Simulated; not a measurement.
# Magnetic state of FeGe2 from several starts

A self-consistent run ends on one state, which hangs on the start. Several orders of FeGe2 are therefore started and their energies compared.

Program: an electronic-structure code. Level of theory: PBE; plane-wave spin-polarised DFT, collinear, default PAW files, self-consistent single point. Results are calculated unless marked as measured.

Experimental background.

“Frustration-induced diffusive scattering anomaly and dimension change in rm FeGe2” (2021, arxiv:2108.06882) quotes from earlier work for FeGe2, tetragonal Al2Cu type (bulk crystal): moment (ordered moment per Fe atom, in the basal plane) 1.2 μB [literature value quoted in the introduction; measurement temperature not given, exact …].

This is a report of a sequence of runs, with most program output left out.

In doubt: warnings of the run leave room for a lower electronic state (step 5), so energies may not be the lowest and differences between runs may mislead; couplings from runs with rigid moments are approximate, which bears on exchange couplings and what follows from them.

**1. Set-up**

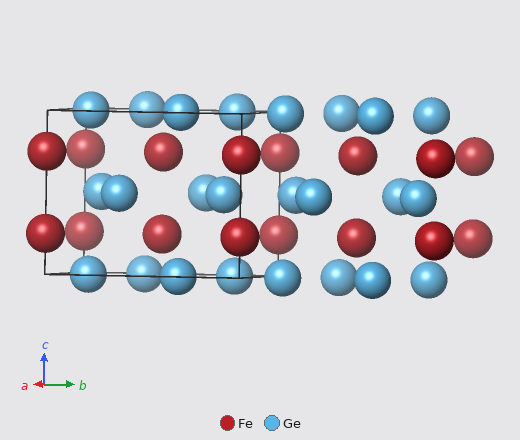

The cell as given, slightly off an axis (iron red, germanium blue). 1×2×1 cells are drawn. This picture shows the conventional cell, with its axes. Some periodic images of atoms are drawn too.

Coordinates:

```cif
data_structure
_symmetry_space_group_name_H-M 'P 1'
_symmetry_Int_Tables_number 1
_cell_length_a 4.8505
_cell_length_b 4.8505
_cell_length_c 4.8505
_cell_angle_alpha 104.799
_cell_angle_beta 104.799
_cell_angle_gamma 119.285
_cell_volume 85.89
loop_
_atom_site_label
_atom_site_type_symbol
_atom_site_fract_x
_atom_site_fract_y
_atom_site_fract_z
_atom_site_occupancy
Fe1 Fe 0.75000 0.75000 0.00000 1
Fe2 Fe 0.25000 0.25000 0.00000 1
Ge3 Ge 0.15489 0.65489 0.80979 1
Ge4 Ge 0.34511 0.15489 0.50000 1
Ge5 Ge 0.65489 0.84511 0.50000 1
Ge6 Ge 0.84511 0.34511 0.19021 1
```

**2. Run 1 (ferro ++)**

The first start has every moment pointing the same way.

Contents of input.yaml:

```yaml
crystal:
  lattice:
    - [-2.9595565636, 2.9595565636, 2.45140301]
    - [2.9595565636, -2.9595565636, 2.45140301]
    - [2.9595565636, 2.9595565636, -2.45140301]
  atoms:
    - { symbol: Fe, position: [0.75, 0.75, 0.0], spin: 2.8 }
    - { symbol: Fe, position: [0.25, 0.25, 0.0], spin: 2.8 }
    - { symbol: Ge, position: [0.15489261, 0.65489261, 0.80978522] }
    - { symbol: Ge, position: [0.34510739, 0.15489261, 0.5] }
    - { symbol: Ge, position: [0.65489261, 0.84510739, 0.5] }
    - { symbol: Ge, position: [0.84510739, 0.34510739, 0.19021478] }
magnetization:
  spin_polarized: true
kpoints:
  mp_grid: { grid: [10, 10, 10] }
hamiltonian:
  xc: pbe
scf:
  occupations: { method: fermi_dirac, width: 0.05 }
  lower_state_search: "off"
checkpoint:
  write: ground.run
  compress: false
  write_wavefunctions: false
  write_every: 100000
```

The run is started by

```console
> dft run input.yaml --threads 4 --pin off --max-ram 8192MiB --backend cpu --events-out ev --progress --plain --runs-dir out
```

Wall time 29 s (4 threads of Arm Neoverse V1, shared host); peak memory 0.91 GiB.

Site moment by atom:

| atom | site moment (μB) |
| --- | --- |
| Fe1 | 1.35 |
| Fe2 | 1.35 |
| Ge3 | -0.04 |
| Ge4 | -0.04 |
| Ge5 | -0.04 |
| Ge6 | -0.04 |

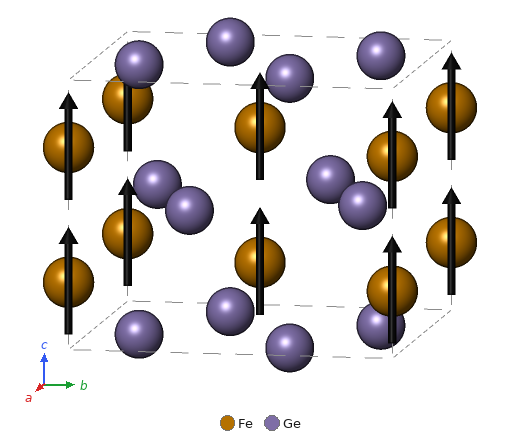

Site moment as arrows, the longest 1.35 μB. Up and down stand for the sign. Arrows give size and sign along the axis of quantisation, drawn up and down the page. Some periodic images of atoms are drawn too.

The run ends ferromagnetic, with moments up to 1.35 μB.

**3. Start 2: antiferro q=(1/2,1/2,1/2) +−+−**

Wavevectors q are in fractions of the reciprocal vectors of the first cell as typed.

Opposed moments come next; the k mesh has the same density, so that energies compare.

This order needs a doubled cell of 12 atoms.

input.yaml, the sections that differ from step 2:

```yaml
crystal:
  lattice:
    - [-5.9191131272, 5.9191131272, 4.90280602]
    - [0.0, 0.0, 4.90280602]
    - [0.0, 5.9191131272, 0.0]
  atoms:
    - { symbol: Fe, position: [0.0, 0.75, 0.0], spin: 2.8 }
    - { symbol: Fe, position: [0.5, 0.75, 0.0], spin: -2.8 }
    - { symbol: Fe, position: [0.0, 0.25, 0.0], spin: 2.8 }
    - { symbol: Fe, position: [0.5, 0.25, 0.0], spin: -2.8 }
    - { symbol: Ge, position: [0.34510739, 0.65489261, 0.80978522] }
    - { symbol: Ge, position: [0.84510739, 0.65489261, 0.80978522] }
    - { symbol: Ge, position: [0.84510739, 0.15489261, 0.5] }
    - { symbol: Ge, position: [0.34510739, 0.15489261, 0.5] }
    - { symbol: Ge, position: [0.65489261, 0.84510739, 0.5] }
    - { symbol: Ge, position: [0.15489261, 0.84510739, 0.5] }
    - { symbol: Ge, position: [0.15489261, 0.34510739, 0.19021478] }
    - { symbol: Ge, position: [0.65489261, 0.34510739, 0.19021478] }
kpoints:
  mp_grid: { grid: [5, 10, 10] }
# magnetization, hamiltonian, scf, checkpoint: as in step 2
```

Wall time 32 s (4 threads); peak memory 1.7 GiB.

Site moment by atom:

| atom | site moment (μB) |
| --- | --- |
| Fe1 | 1.52 |
| Fe2 | -1.52 |
| Fe3 | 1.52 |
| Fe4 | -1.52 |
| Ge5 | 0.00 |
| Ge6 | 0.00 |
| Ge7 | 0.00 |
| Ge8 | 0.00 |
| Ge9 | 0.00 |
| Ge10 | 0.00 |
| Ge11 | 0.00 |
| Ge12 | 0.00 |

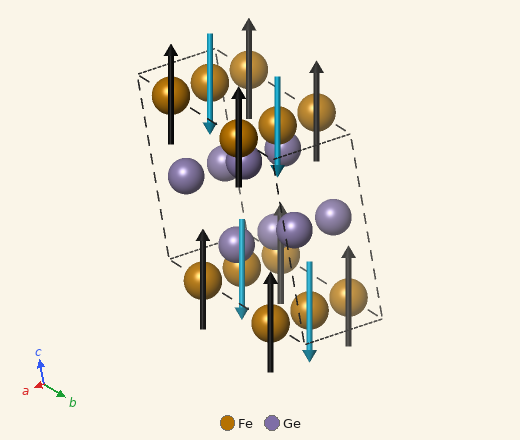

Site moment as arrows, the longest 1.52 μB. Up and down stand for the sign. Arrows give size and sign along the axis of quantisation, drawn up and down the page. The two directions have two colours. Some periodic images of atoms are drawn too.

The run ends antiferromagnetic, with moments up to 1.52 μB, 8.04 meV an atom below the first run in free energy.

**4. Run 3 (antiferro q=(0,0,1/2) +−−+)**

The density is converged from the given moments; the state reached depends on that start.

This order needs a doubled cell of 12 atoms.

This run holds the same structure in another cell (a 9.701 → 4.850 Å, b 4.903 → 4.850 Å, c 5.919 → 9.701 Å, α 90.0 → 104.8°, β 52.4 → 104.8°, γ 59.6 → 119.3°).

Contents of input.yaml:

```yaml
crystal:
  lattice:
    - [-2.9595565636, 2.9595565636, 2.45140301]
    - [2.9595565636, -2.9595565636, 2.45140301]
    - [5.9191131272, 5.9191131272, -4.90280602]
  atoms:
    - { symbol: Fe, position: [0.75, 0.75, 0.0], spin: 2.8 }
    - { symbol: Fe, position: [0.75, 0.75, 0.5], spin: -2.8 }
    - { symbol: Fe, position: [0.25, 0.25, 0.0], spin: -2.8 }
    - { symbol: Fe, position: [0.25, 0.25, 0.5], spin: 2.8 }
    - { symbol: Ge, position: [0.15489261, 0.65489261, 0.40489261] }
    - { symbol: Ge, position: [0.15489261, 0.65489261, 0.90489261] }
    - { symbol: Ge, position: [0.34510739, 0.15489261, 0.25] }
    - { symbol: Ge, position: [0.34510739, 0.15489261, 0.75] }
    - { symbol: Ge, position: [0.65489261, 0.84510739, 0.25] }
    - { symbol: Ge, position: [0.65489261, 0.84510739, 0.75] }
    - { symbol: Ge, position: [0.84510739, 0.34510739, 0.09510739] }
    - { symbol: Ge, position: [0.84510739, 0.34510739, 0.59510739] }
magnetization:
  spin_polarized: true
kpoints:
  mp_grid: { grid: [10, 10, 5] }
hamiltonian:
  xc: pbe
scf:
  occupations: { method: fermi_dirac, width: 0.05 }
  lower_state_search: "off"
checkpoint:
  write: ground.run
  compress: false
  write_wavefunctions: false
  write_every: 100000
```

Wall time 59 s (4 threads); peak memory 2.2 GiB; 3.9 min of CPU time.

Site moment by atom:

| atom | site moment (μB) |
| --- | --- |
| Fe1 | 0.335 |
| Fe2 | -0.335 |
| Fe3 | -0.335 |
| Fe4 | 0.335 |
| Ge5 | 0.000 |
| Ge6 | 0.000 |
| Ge7 | 0.000 |
| Ge8 | 0.000 |
| Ge9 | 0.000 |
| Ge10 | 0.000 |
| Ge11 | 0.000 |
| Ge12 | 0.000 |

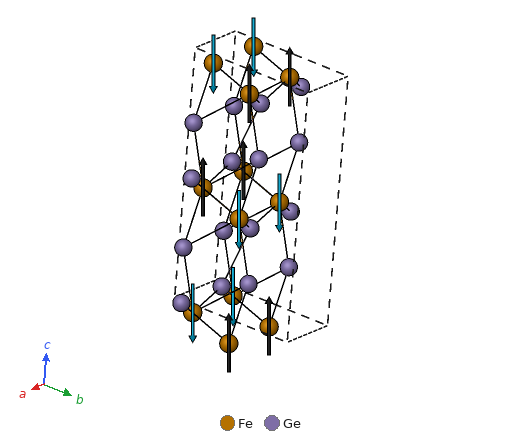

Site moment as arrows, the longest 0.335 μB. Up and down stand for the sign. Arrows give size and sign along the axis of quantisation, drawn up and down the page. The two directions have two colours. 2×1×1 cells are drawn. Some periodic images of atoms are drawn too.

The run ends antiferromagnetic, with moments up to 0.335 μB, 58.8 meV an atom above the first run in free energy.

**5. Order 4, typed as antiferro +−**

A self-consistent run from these starting moments shows which magnetic state they lead to.

input.yaml, the sections that differ from step 4:

```yaml
crystal:
  lattice:
    - [-2.9595565636, 2.9595565636, 2.45140301]
    - [2.9595565636, -2.9595565636, 2.45140301]
    - [2.9595565636, 2.9595565636, -2.45140301]
  atoms:
    - { symbol: Fe, position: [0.75, 0.75, 0.0], spin: 2.8 }
    - { symbol: Fe, position: [0.25, 0.25, 0.0], spin: -2.8 }
    - { symbol: Ge, position: [0.15489261, 0.65489261, 0.80978522] }
    - { symbol: Ge, position: [0.34510739, 0.15489261, 0.5] }
    - { symbol: Ge, position: [0.65489261, 0.84510739, 0.5] }
    - { symbol: Ge, position: [0.84510739, 0.34510739, 0.19021478] }
kpoints:
  mp_grid: { grid: [10, 10, 10] }
# magnetization, hamiltonian, scf, checkpoint: as in step 4
```

It took 61 s on 4 threads; peak memory 0.91 GiB; 4 min of CPU time.

The run ends antiferromagnetic, with moments up to 1.10 μB, 52.8 meV an atom above the first run in free energy.

**6. Run 5 (antiferro q=(0,0,1/2) +−+−)**

This order needs a doubled cell of 12 atoms.

Contents of input.yaml:

```yaml
crystal:
  lattice:
    - [-2.9595565636, 2.9595565636, 2.45140301]
    - [2.9595565636, -2.9595565636, 2.45140301]
    - [5.9191131272, 5.9191131272, -4.90280602]
  atoms:
    - { symbol: Fe, position: [0.75, 0.75, 0.0], spin: 2.8 }
    - { symbol: Fe, position: [0.75, 0.75, 0.5], spin: -2.8 }
    - { symbol: Fe, position: [0.25, 0.25, 0.0], spin: 2.8 }
    - { symbol: Fe, position: [0.25, 0.25, 0.5], spin: -2.8 }
    - { symbol: Ge, position: [0.15489261, 0.65489261, 0.40489261] }
    - { symbol: Ge, position: [0.15489261, 0.65489261, 0.90489261] }
    - { symbol: Ge, position: [0.34510739, 0.15489261, 0.25] }
    - { symbol: Ge, position: [0.34510739, 0.15489261, 0.75] }
    - { symbol: Ge, position: [0.65489261, 0.84510739, 0.25] }
    - { symbol: Ge, position: [0.65489261, 0.84510739, 0.75] }
    - { symbol: Ge, position: [0.84510739, 0.34510739, 0.09510739] }
    - { symbol: Ge, position: [0.84510739, 0.34510739, 0.59510739] }
magnetization:
  spin_polarized: true
kpoints:
  mp_grid: { grid: [10, 10, 5] }
hamiltonian:
  xc: pbe
scf:
  occupations: { method: fermi_dirac, width: 0.05 }
  lower_state_search: "off"
checkpoint:
  write: ground.run
  compress: false
  write_wavefunctions: false
  write_every: 100000
```

It took 39 s on 4 threads; peak memory 2.2 GiB.

The run ends antiferromagnetic, with moments up to 1.44 μB, 7.87 meV an atom below the first run in free energy.

**7. Run 6 (antiferro q=(0,1/2,0) +−+−)**

This order needs a doubled cell of 12 atoms.

This run holds the same structure in another cell (b 4.850 → 9.701 Å, c 9.701 → 4.850 Å).

Contents of input.yaml:

```yaml
crystal:
  lattice:
    - [-2.9595565636, 2.9595565636, 2.45140301]
    - [5.9191131272, -5.9191131272, 4.90280602]
    - [2.9595565636, 2.9595565636, -2.45140301]
  atoms:
    - { symbol: Fe, position: [0.75, 0.375, 0.0], spin: 2.8 }
    - { symbol: Fe, position: [0.75, 0.875, 0.0], spin: -2.8 }
    - { symbol: Fe, position: [0.25, 0.125, 0.0], spin: 2.8 }
    - { symbol: Fe, position: [0.25, 0.625, 0.0], spin: -2.8 }
    - { symbol: Ge, position: [0.15489261, 0.327446305, 0.80978522] }
    - { symbol: Ge, position: [0.15489261, 0.827446305, 0.80978522] }
    - { symbol: Ge, position: [0.34510739, 0.077446305, 0.5] }
    - { symbol: Ge, position: [0.34510739, 0.577446305, 0.5] }
    - { symbol: Ge, position: [0.65489261, 0.422553695, 0.5] }
    - { symbol: Ge, position: [0.65489261, 0.922553695, 0.5] }
    - { symbol: Ge, position: [0.84510739, 0.172553695, 0.19021478] }
    - { symbol: Ge, position: [0.84510739, 0.672553695, 0.19021478] }
magnetization:
  spin_polarized: true
kpoints:
  mp_grid: { grid: [10, 5, 10] }
hamiltonian:
  xc: pbe
scf:
  occupations: { method: fermi_dirac, width: 0.05 }
  lower_state_search: "off"
checkpoint:
  write: ground.run
  compress: false
  write_wavefunctions: false
  write_every: 100000
```

It took 2.2 min on 4 threads; peak memory 4.7 GiB.

The run ends antiferromagnetic, with moments up to 1.28 μB, 28.6 meV an atom above the first run in free energy.

**8. Energies of the orders**

Lowest of the starts tried; no proof of the ground state. Ranking, by row:

| typed order | final state | order kept | energy over the lowest (meV an atom) | energy (meV a magnetic atom) | largest moment (μB) | net moment (μB a cell) | atoms |
| --- | --- | --- | --- | --- | --- | --- | --- |
| antiferro q=(1/2,1/2,1/2) +-+- | antiferromagnetic | yes | 0 | 0 | 1.52 | 0 | 12 |
| antiferro q=(0,0,1/2) +-+- | antiferromagnetic | yes | 0.177 | 0.531 | 1.437 | 0 | 12 |
| ferro ++ | ferromagnetic | yes | 8.043 | 24.13 | 1.35 | 2.444 | 6 |
| antiferro q=(0,1/2,0) +-+- | antiferromagnetic | yes | 36.63 | 109.9 | 1.276 | 0 | 12 |
| antiferro +- | antiferromagnetic | yes | 60.81 | 182.4 | 1.097 | 0 | 6 |
| antiferro q=(0,0,1/2) +--+ | antiferromagnetic | yes | 66.8 | 200.4 | 0.335 | 0 | 12 |

**9. Against a Heisenberg model**

Couplings from a run on the lowest state (rigid moments), the nearest shells, then any above a tenth of the largest J:

| pair | distance (Å) | mean J (meV) | range within the shell (meV) |
| --- | --- | --- | --- |
| Fe–Fe | 2.45 | 47.7 | 0 |
| Fe–Fe | 4.19 | -6.76 | 0 |
| Fe–Fe | 4.85 | 2.68 | 0 |
| Fe–Fe | 4.90 | 1.37 | 0 |
| Fe–Fe | 5.92 | 0.220 | 0 |
| Fe–Fe | 6.41 | 0.481 | 0 |
| Fe–Fe | 6.45 | -0.133 | 0 |
| Fe–Fe | 7.35 | 1.59 | 0 |

With E = −Σ J e·e over ordered pairs, summed pair by pair out to 9.67 Å, the orders cost (meV a magnetic atom):

| typed order | self-consistent | from the couplings |
| --- | --- | --- |
| antiferro q=(1/2,1/2,1/2) +-+- | 0.0 | 0.0 |
| antiferro q=(0,0,1/2) +-+- | 0.5 | 2.8 |
| ferro ++ | 24.1 | 18.4 |
| antiferro q=(0,1/2,0) +-+- | 109.9 | 115.5 |
| antiferro +- | 182.4 | 164.9 |
| antiferro q=(0,0,1/2) +--+ | 200.4 | 196.1 |

**10. Results**

```yaml
lowest_state_found: antiferromagnetic (typed antiferro q=(1/2,1/2,1/2) +−+−)
largest_site_moment_in_that_state: 1.52 μB
net_moment_a_cell_in_that_state: 0 μB
next_state: antiferromagnetic, 0.531 meV a magnetic atom higher
```

**Reading.** Of the runs that finished, the antiferromagnetic state from the start «antiferro q=(1/2,1/2,1/2) +−+−» lies lowest, with moments up to 1.52 μB, 0.53 meV a magnetic atom below the next, another antiferromagnetic state. The two lowest states lie so close that the mesh, the functional or spin–orbit coupling could swap them. A coupling run on the lowest state with moments reads a negative rotation (-13 meV a cell at q = (0.00, 0.00, -0.50) of its cell, a point of a coarse mesh), so another order, collinear or not, may lie lower; for orders in the ranking the self-consistent energies outweigh this reading. The couplings rank the orders as the self-consistent runs do; the largest miss is 17.6 meV, on an order at 182 meV.

Caveats: Only free energies at a smearing of 0.05 eV are compared; with states at the Fermi level the differences shift at zero width. Only 6 distinct collinear end states were compared; further patterns, canted and longer-period orders are not in the ranking. Computed site moments are spin alone, inside a sphere; measured ones hold the orbital part as well. The cell is a computed entry of a database, at its computed volume; whether it is the phase that this substance takes at low temperature was not checked, so the results belong to this structure alone. The program's own search for lower states was off in the run that this rests on.

Comparison with the measured values:

| quantity | measured | PBE |
| --- | --- | --- |
| moment (Fe) (μB) | 1.2 | 1.52 (+26.7 %) |

Measured values from arxiv:2108.06882 (2021).

**Verdict.** The moment is off by +26.7 %. No cell relaxation is part of this session.

[Logs and program files are shortened in this print: banners, set-up blocks, solver, clock and traceback lines can be left out without a mark of their own.]

[Logs are printed without paths, hosts, clocks, repeated set-up lines and the standing remarks that a program may print on its own settings, such as how far it seeks lower states.]

[Hosts, paths, dates, database ids (printed as entryN), source tags and the programs' standing remarks are cut or masked in the printed files.]

[Where a cell is said to come from a database of computed structures, the database is the Materials Project.]
